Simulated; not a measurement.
## Single-point calculation, with input and output: LaTiO3 (part 1 of 2)

The run: single-point calculation of LaTiO3 (Pnma, 20 atoms in the cell). Method and program: DFT PBE, scalar-relativistic, plane waves, PAW, spin-polarised.

The structure derives from an entry of the Crystallography Open Database.

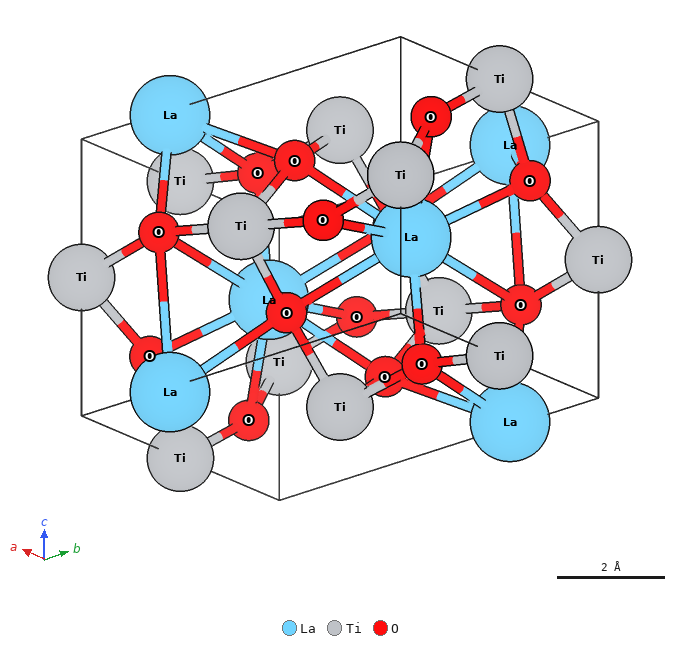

**Figure 1.** The structure (ball-and-stick view of the cell of the calculation, seen at an oblique angle).

### Input file
```yaml
crystal:
  lattice:
    - [5.6590577931, 0.0, 0.0]
    - [0.0, 7.9115554286, 0.0]
    - [0.0, 0.0, 5.5833033597]
  atoms:
    - { symbol: La, position: [0.9562358952, 0.25, 0.0068674759] }
    - { symbol: La, position: [0.0437641048, 0.75, 0.9931325241] }
    - { symbol: La, position: [0.5437641048, 0.75, 0.5068674759] }
    - { symbol: La, position: [0.4562358952, 0.25, 0.4931325241] }
    - { symbol: Ti, position: [0.0, 0.0, 0.5], spin: 1.0 }
    - { symbol: Ti, position: [0.0, 0.5, 0.5], spin: -1.0 }
    - { symbol: Ti, position: [0.5, 0.0, 0.0], spin: -1.0 }
    - { symbol: Ti, position: [0.5, 0.5, 0.0], spin: 1.0 }
    - { symbol: O, position: [0.7123249147, 0.0360508897, 0.2892220725] }
    - { symbol: O, position: [0.2876750853, 0.5360508897, 0.7107779275] }
    - { symbol: O, position: [0.7876750853, 0.9639491103, 0.7892220725] }
    - { symbol: O, position: [0.2123249147, 0.4639491103, 0.2107779275] }
    - { symbol: O, position: [0.2876750853, 0.9639491103, 0.7107779275] }
    - { symbol: O, position: [0.7123249147, 0.4639491103, 0.2892220725] }
    - { symbol: O, position: [0.2123249147, 0.0360508897, 0.2107779275] }
    - { symbol: O, position: [0.7876750853, 0.5360508897, 0.7892220725] }
    - { symbol: O, position: [0.5118692906, 0.25, 0.9331013161] }
    - { symbol: O, position: [0.4881307094, 0.75, 0.0668986839] }
    - { symbol: O, position: [0.9881307094, 0.75, 0.4331013161] }
    - { symbol: O, position: [0.0118692906, 0.25, 0.5668986839] }
basis:
  ecutwfc: 420
  ecutrho_ratio: 4
kpoints:
  mp_grid: { grid: [4, 4, 4] }
hamiltonian:
  xc: pbe
scf:
  occupations: { method: gaussian, width: 0.05 }
  lower_state_search: "off"
output:
  forces: true
  stress: true
  eigenvalues: true
  populations: true
magnetization:
  spin_polarized: true
```

Hardware: 4 threads of Intel Xeon @ 2.70GHz, 189 GiB of memory available, shared host.

Launched with:
```bash
dft run input.yaml --threads 4 --pin off --max-ram 10240MiB --backend cpu --events-out ev --progress --plain --runs-dir out
```

### Log
```
La: projections on atomic orbitals take those of the free atom [Kr 4d10] 4f0 5s2 5p6 5d1 6s2, of charge +0.00 (hamiltonian.pseudopotentials.projection_atoms); the dataset's partial waves leave at most 1.9e-5 of an orbital's norm unspanned inside its sphere
Engine: dft, x86_64-unknown-linux-gnu
Pseudopotentials: kind: paw
Pseudopotential: La, paw, valence charge 11, recommended cutoff 420 eV (normal), La.paw
Pseudopotential: Ti, paw, valence charge 12, recommended cutoff 420 eV (normal), Ti.paw
Pseudopotential: O, paw, valence charge 6, recommended cutoff 420 eV (normal), O.paw
Functional definition: PBE
  parameter kappa = 0.804
  parameter beta = 0.06672455060314922
  exchange = pbe_x(kappa = kappa, mu = beta*pi^2/3)
  correlation = pbe_c(beta = beta)
Crystal: 20 atoms, lattice volume = 249.975 Å³
Basis set: ecut = 420 eV, 4887 PW (Γ), exchange–correlation on 80×108×80 points (8 copies of the dense FFT grid, shifted against one another)
Bands: 104, of which v1, the nominal top of the filled ones, is band 82 counted from 1 (81 counted from 0)
Symmetry: 4 space group operations
Space group: P21/c (ITA 14), of the structure as read, at distance tolerance 6.3e-5 Å
Magnetic group: BNS 62.447 (UNI 545), of the structure as read, at distance tolerance 6.3e-5 Å
k-points: 30 of 64
Non-local potential: La, projectors of the file, l = 0: 3, l = 1: 2, l = 2: 2, l = 3: 3
Non-local potential: Ti, projectors of the file, l = 0: 3, l = 1: 2, l = 2: 3, l = 3: 1
Non-local potential: O, projectors of the file, l = 0: 2, l = 1: 2, l = 2: 1
PAW form: soft (Blöchl's): semilocal exchange-correlation on the pseudo side does not see the compensation charge
PAW one-centre angular grid: La, 590 points (default); XC on 64 Gauss nodes
PAW one-centre angular grid: Ti, 590 points (default); XC on 64 Gauss nodes
PAW one-centre angular grid: O, 110 points (default); XC on 64 Gauss nodes
Initial density: superposition of atomic densities (chi_scale 0.1, normalization cell, long waves kept (reshape's long-wave potential 0.00 eV rms))
Starting moments: Σ|m| = 4 μB on 4 of 20 sites
Starting magnetic order: altermagnet, d-wave, planar spin-momentum locking; spin-degenerate planes through Γ normal to [0 0 1], [0 1 0] of the run's lattice
Initial wavefunctions: pseudopotential atomic-orbital guess
Functional: x = pbe(κ = 0.804, μ = 0.2195149727645171), c = pbe(β = 0.06672455060314922)
SCF iter   1: F=—  HF=-41842.974804 eV  |F-HF|=—  |Δ(HF+E_count)|=         —  Δρ=3.70e-2 (↑3.70e-2 ↓3.70e-2)  dr2=8.33e0  dr2_m=1.29e0  M=-0.000 μB ∫|m|=1.675 μB  β_m=0.30  ethr=3.10e-3  ⟨swp⟩=4.0  Hψ=23474  notcnv=0
preconditioner: auto → Kerker (q_TF=auto, 2.543 Å⁻¹)  [metal: Δε(μ)=0.017 eV  Ē_g=10.606 eV  σ=0.050 eV  W_gap=0.19  n_scr=66 (ndim 8)  ℏωp=26.2 eV  f_vac=0.000  D(μ)=12.04/eV (n_scr^D=106)]
spin=Collinear: Kerker preconditioning applied to the charge; magnetization (m = ρ↑ − ρ↓) channel mixes plain (no charge-response kernel on spin).
SCF iter   2: F=—  HF=-41842.406127 eV  |F-HF|=—  |Δ(HF+E_count)|=   5.69e-1  Δρ=2.30e-2 (↑2.30e-2 ↓2.30e-2)  dr2=2.31e0  dr2_m=6.28e-1  M=-0.000 μB ∫|m|=1.660 μB  β_m=0.30  ethr=3.10e-3  ⟨swp⟩=4.0  Hψ=10821  notcnv=0  defer=872
SCF iter   3: F=—  HF=-41842.504795 eV  |F-HF|=—  |Δ(HF+E_count)|=   9.87e-2  Δρ=1.59e-2 (↑1.59e-2 ↓1.59e-2)  dr2=9.00e-1  dr2_m=3.80e-1  M=-0.000 μB ∫|m|=1.499 μB  β_m=0.30  ethr=1.41e-3  ⟨swp⟩=5.1  Hψ=8922  notcnv=0  defer=872
SCF iter   4: F=—  HF=-41842.615322 eV  |F-HF|=—  |Δ(HF+E_count)|=   1.11e-1  Δρ=1.08e-2 (↑1.08e-2 ↓1.08e-2)  dr2=1.25e-1  dr2_m=2.38e-1  M=0.000 μB ∫|m|=1.339 μB  β_m=0.30  ethr=5.49e-4  ⟨swp⟩=5.0  Hψ=11656  notcnv=0  defer=844
SCF iter   5: F=—  HF=-41842.656983 eV  |F-HF|=—  |Δ(HF+E_count)|=   4.17e-2  Δρ=8.44e-3 (↑8.44e-3 ↓8.44e-3)  dr2=3.76e-2  dr2_m=1.51e-1  M=-0.000 μB ∫|m|=1.214 μB  β_m=0.30  ethr=7.65e-5  ⟨swp⟩=3.0  Hψ=8616  notcnv=0  defer=824
SCF iter   6: F=—  HF=-41842.702547 eV  |F-HF|=—  |Δ(HF+E_count)|=   4.56e-2  Δρ=6.52e-3 (↑6.51e-3 ↓6.52e-3)  dr2=5.22e-3  dr2_m=9.57e-2  M=0.001 μB ∫|m|=1.117 μB  β_m=0.30  ethr=2.30e-5  ⟨swp⟩=3.5  Hψ=10400  notcnv=0  defer=824
SCF iter   7: F=—  HF=-41842.718523 eV  |F-HF|=—  |Δ(HF+E_count)|=   1.60e-2  Δρ=5.28e-3 (↑5.28e-3 ↓5.27e-3)  dr2=2.20e-3  dr2_m=6.31e-2  M=-0.000 μB ∫|m|=1.022 μB  β_m=0.30  ethr=3.18e-6  ⟨swp⟩=2.5  Hψ=8384  notcnv=0  defer=824
SCF iter   8: F=—  HF=-41842.729021 eV  |F-HF|=—  |Δ(HF+E_count)|=   1.05e-2  Δρ=4.34e-3 (↑4.31e-3 ↓4.34e-3)  dr2=4.05e-4  dr2_m=4.28e-2  M=0.001 μB ∫|m|=0.936 μB  β_m=0.30  ethr=1.34e-6  ⟨swp⟩=2.8  Hψ=11199  notcnv=0  defer=824
SCF iter   9: F=—  HF=-41842.736111 eV  |F-HF|=—  |Δ(HF+E_count)|=   7.09e-3  Δρ=3.64e-3 (↑3.64e-3 ↓3.56e-3)  dr2=1.47e-4  dr2_m=2.96e-2  M=-0.003 μB ∫|m|=0.861 μB  β_m=0.30  ethr=2.47e-7  ⟨swp⟩=3.0  Hψ=10681  notcnv=0  defer=824
Mixer restart at iter 9: flushing history
spin-set hold released at iteration 9 (site moments contracting): the magnetisation degrees of freedom join the quasi-Newton model from the next iteration; the mixer history was flushed
SCF iter  10: F=—  HF=-41842.741100 eV  |F-HF|=—  |Δ(HF+E_count)|=   4.99e-3  Δρ=3.04e-3 (↑3.00e-3 ↓3.04e-3)  dr2=1.12e-4  dr2_m=2.08e-2  M=0.001 μB ∫|m|=0.795 μB  β_m=0.43  ethr=8.93e-8  ⟨swp⟩=3.4  Hψ=10615  notcnv=0  defer=824
SCF iter  11: F=—  HF=-41842.753487 eV  |F-HF|=—  |Δ(HF+E_count)|=   1.24e-2  Δρ=1.87e-3 (↑1.87e-3 ↓8.51e-4)  dr2=4.81e-3  dr2_m=4.19e-3  M=-0.017 μB ∫|m|=0.542 μB  β_m=0.54  ethr=6.85e-8  ⟨swp⟩=4.7  Hψ=13760  notcnv=0  defer=824
SCF iter  12: F=—  HF=-41842.756933 eV  |F-HF|=—  |Δ(HF+E_count)|=   3.45e-3  Δρ=6.52e-4 (↑4.90e-4 ↓6.52e-4)  dr2=3.20e-4  dr2_m=6.95e-4  M=0.006 μB ∫|m|=0.386 μB  β_m=0.77  ethr=6.85e-8  ⟨swp⟩=4.0  Hψ=13237  notcnv=0  defer=824
SCF iter  13: F=—  HF=-41842.758801 eV  |F-HF|=—  |Δ(HF+E_count)|=   1.87e-3  Δρ=4.48e-4 (↑4.48e-4 ↓4.10e-4)  dr2=3.85e-5  dr2_m=4.10e-4  M=0.003 μB ∫|m|=0.294 μB  β_m=0.89  ethr=6.85e-8  ⟨swp⟩=3.7  Hψ=11553  notcnv=0  defer=824
SCF iter  14: F=—  HF=-41842.760922 eV  |F-HF|=—  |Δ(HF+E_count)|=   2.12e-3  Δρ=2.10e-4 (↑2.10e-4 ↓2.00e-4)  dr2=4.02e-5  dr2_m=8.20e-5  M=0.009 μB ∫|m|=0.101 μB  β_m=0.94  ethr=2.35e-8  ⟨swp⟩=4.8  Hψ=16805  notcnv=0  defer=824
SCF iter  15: F=—  HF=-41842.761093 eV  |F-HF|=—  |Δ(HF+E_count)|=   1.70e-4  Δρ=1.42e-4 (↑1.30e-4 ↓1.42e-4)  dr2=2.03e-5  dr2_m=3.81e-5  M=0.013 μB ∫|m|=0.075 μB  β_m=0.97  ethr=2.35e-8  ⟨swp⟩=3.2  Hψ=10807  notcnv=0  defer=824
SCF iter  16: F=—  HF=-41842.761304 eV  |F-HF|=—  |Δ(HF+E_count)|=   2.11e-4  Δρ=7.69e-5 (↑7.69e-5 ↓6.40e-5)  dr2=2.20e-6  dr2_m=1.06e-5  M=0.026 μB ∫|m|=0.028 μB  β_m=0.99  ethr=1.24e-8  ⟨swp⟩=4.0  Hψ=15787  notcnv=0  defer=824
SCF iter  17: F=—  HF=-41842.761321 eV  |F-HF|=—  |Δ(HF+E_count)|=   1.71e-5  Δρ=9.44e-5 (↑7.88e-5 ↓9.44e-5)  dr2=4.01e-6  dr2_m=1.66e-5  M=0.037 μB ∫|m|=0.038 μB  β_m=0.99  ethr=1.34e-9  ⟨swp⟩=2.9  Hψ=11164  notcnv=0  defer=824
SCF iter  18: F=—  HF=-41842.761349 eV  |F-HF|=—  |Δ(HF+E_count)|=   2.80e-5  Δρ=1.34e-4 (↑1.34e-4 ↓1.19e-4)  dr2=7.50e-6  dr2_m=3.54e-5  M=0.056 μB ∫|m|=0.057 μB  β_m=1.00  ethr=1.34e-9  ⟨swp⟩=3.1  Hψ=11259  notcnv=0  defer=824
SCF iter  19: F=—  HF=-41842.761325 eV  |F-HF|=—  |Δ(HF+E_count)|=   2.43e-5  Δρ=9.29e-5 (↑9.29e-5 ↓8.69e-5)  dr2=2.48e-6  dr2_m=1.81e-5  M=0.040 μB ∫|m|=0.040 μB  β_m=1.00  ethr=1.34e-9  ⟨swp⟩=2.9  Hψ=10647  notcnv=0  defer=824
SCF iter  20: F=—  HF=-41842.761307 eV  |F-HF|=—  |Δ(HF+E_count)|=   1.83e-5  Δρ=2.97e-5 (↑2.84e-5 ↓2.97e-5)  dr2=2.66e-7  dr2_m=1.83e-6  M=0.011 μB ∫|m|=0.012 μB  β_m=1.00  ethr=1.34e-9  ⟨swp⟩=3.2  Hψ=11350  notcnv=0  defer=824
SCF iter  21: F=—  HF=-41842.761307 eV  |F-HF|=—  |Δ(HF+E_count)|=   1.02e-7  Δρ=7.66e-6 (↑7.45e-6 ↓7.66e-6)  dr2=1.27e-7  dr2_m=8.72e-8  M=0.002 μB ∫|m|=0.002 μB  β_m=1.00  ethr=1.62e-10  ⟨swp⟩=3.8  Hψ=12586  notcnv=0  defer=824
SCF iter  22: F=—  HF=-41842.761307 eV  |F-HF|=—  |Δ(HF+E_count)|=   1.41e-7  Δρ=5.32e-6 (↑5.32e-6 ↓5.00e-6)  dr2=2.06e-7  dr2_m=2.37e-8  M=-0.001 μB ∫|m|=0.001 μB  β_m=1.00  ethr=6.10e-11  ⟨swp⟩=17.4  Hψ=37989  notcnv=0
iter 23 did not close the SCF: its close was put off for a magnetic moment that had not settled (scf_convergence_deferred on its scf_iter line)
SCF iter  23: F=-41842.761307 eV  HF=-41842.761307 eV  |F-HF|=1.90e-8  |Δ(HF+E_count)|=   3.03e-8  Δρ=2.54e-6 (↑2.54e-6 ↓2.09e-6)  dr2=3.02e-8  dr2_m=8.05e-9  M=0.001 μB ∫|m|=0.001 μB  β_m=1.00  ethr=6.10e-11  ⟨swp⟩=2.7  Hψ=22458  notcnv=0
iter 24 did not close the SCF: its close was put off for a magnetic moment that had not settled (scf_convergence_deferred on its scf_iter line)
SCF iter  24: F=-41842.761307 eV  HF=-41842.761307 eV  |F-HF|=2.43e-8  |Δ(HF+E_count)|=   1.07e-8  Δρ=1.95e-6 (↑1.60e-6 ↓1.95e-6)  dr2=2.85e-8  dr2_m=1.94e-9  M=0.000 μB ∫|m|=0.000 μB  β_m=0.92  ethr=1.84e-11  ⟨swp⟩=2.0  Hψ=21316  notcnv=0
iter 25 did not close the SCF: its close was put off for a magnetic moment that had not settled (scf_convergence_deferred on its scf_iter line)
SCF iter  25: F=-41842.761307 eV  HF=-41842.761307 eV  |F-HF|=5.75e-9  |Δ(HF+E_count)|=   1.72e-9  Δρ=1.10e-6 (↑8.50e-7 ↓1.10e-6)  dr2=7.13e-9  dr2_m=6.89e-10  M=0.000 μB ∫|m|=0.000 μB  β_m=0.94  ethr=1.74e-11  ⟨swp⟩=2.0  Hψ=17080  notcnv=0
iter 26 did not close the SCF: its close was put off for a magnetic moment that had not settled (scf_convergence_deferred on its scf_iter line)
SCF iter  26: F=-41842.761307 eV  HF=-41842.761307 eV  |F-HF|=3.27e-10  |Δ(HF+E_count)|=   1.61e-9  Δρ=5.10e-7 (↑4.79e-7 ↓5.10e-7)  dr2=7.06e-10  dr2_m=3.91e-10  M=-0.000 μB ∫|m|=0.000 μB  β_m=0.97  ethr=4.35e-12  ⟨swp⟩=2.0  Hψ=17642  notcnv=0
SCF iter  27: F=-41842.761307 eV  HF=-41842.761307 eV  |F-HF|=2.18e-11  |Δ(HF+E_count)|=  1.67e-10  Δρ=2.44e-7 (↑2.44e-7 ↓2.21e-7)  dr2=8.25e-11  dr2_m=1.06e-10  M=0.000 μB ∫|m|=0.000 μB  ethr=1.00e-12  ⟨swp⟩=1.7  Hψ=16675  notcnv=0
WARN: the starting moments were not kept: the SCF closed with an absolute magnetisation of 1.2e-4 μB, where they sum to 4 μB in size (4 sites). That is at most 0.1 of that sum. Measured as dr2_m measures the in/out step, that magnetisation stands 1.5e-9 eV from none, at or under the dr2_threshold of 1.0e-7 eV: it is no larger than a step whose dr2_m would equal this threshold. The system may hold no moment; this SCF shows only that its start led to no more than that. To try another start: raise the starting moments (crystal.atoms[].spin, magnetization.per_species, magnetization.initial_magnetization, or on a non-collinear deck that types none of these the spinor_matrix: blocks that start its atoms; where the total moment is fixed, keep their sum and leave initial_magnetization as it is; typed ones take the place of any that the run laid by itself, positive ones on a crystal's lanthanoids without a Hubbard term where scf.initial_density.shell_occupations: [] is typed) or, if the notice of its spin-set hold's release reads "site moments contracting" or "site moments show no strong build", lengthen the hold (scf.mixing.spin_hold: { on: { confirm: 4 } }). Each may lead to a state that holds a moment. A second SCF, from the converged charge density, with the starting moments and any scf.initial_density.shell_occupations laid on it anew, would have followed, and was not run: the deck does not ask for one (magnetization.retry_lost_moments is false, the default). To let it run, set magnetization.retry_lost_moments: true and run the deck again, where that key's refused combinations let it; where memory then withholds it, that run's warning says so.
The SCF converged. Along the directions that its mixing steps explored, a Ritz value of the dielectric operator 1 − χ₀K read negative at each of the last 4 readings (its real part and the size of its imaginary part sum to between -0.46 and -0.43).
SCF 1 converged in 27 iterations: F = -41842.761307 eV  dr2 = 8.25e-11
  greatest PAW one-centre occupation: 0.999 electrons in one spin orbital (limit 2), on the Ti atom at site 6 (counted from 0), in its partial waves of l = 0
```

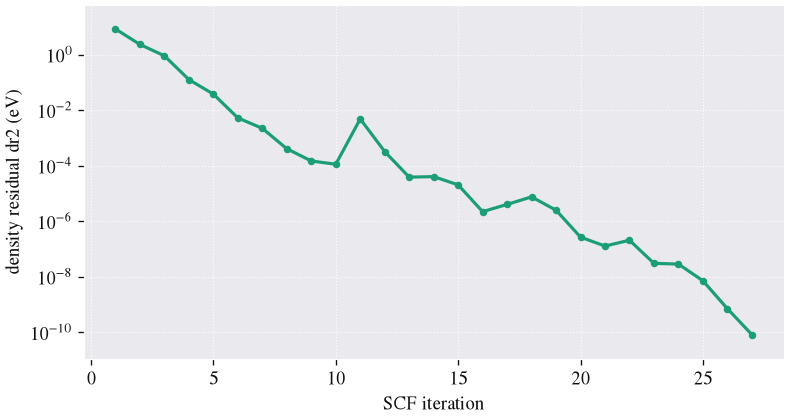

**Figure 2.** Convergence of the self-consistent field: density residual dr2 against the SCF iteration. The residual comes down, with one marked jump up, by a factor of about 40, at step 11.

```
No search for a lower state was made along the close's negative reading: the deck asks for none (scf.lower_state_search: off) (following: asked_to_warn; scf.lower_state_search in the input reference).
SCF converged after 27 iterations
Magnetization: 0.0000 μB (82.0000 up, 82.0000 down)
Absolute magnetization: 0.0001 μB (∫|ρ↑−ρ↓|, with the PAW one-centre terms)
Spin contamination: 0.0000 ħ² per cell (⟨S²⟩ above its minimum at these occupations)
```

The PBE single point behind this (20 atoms in its input) took 1.9 min of wall time on 4 threads of Intel Xeon at 2.7 GHz. The machine was shared, so the time is rough. The program was a development build.
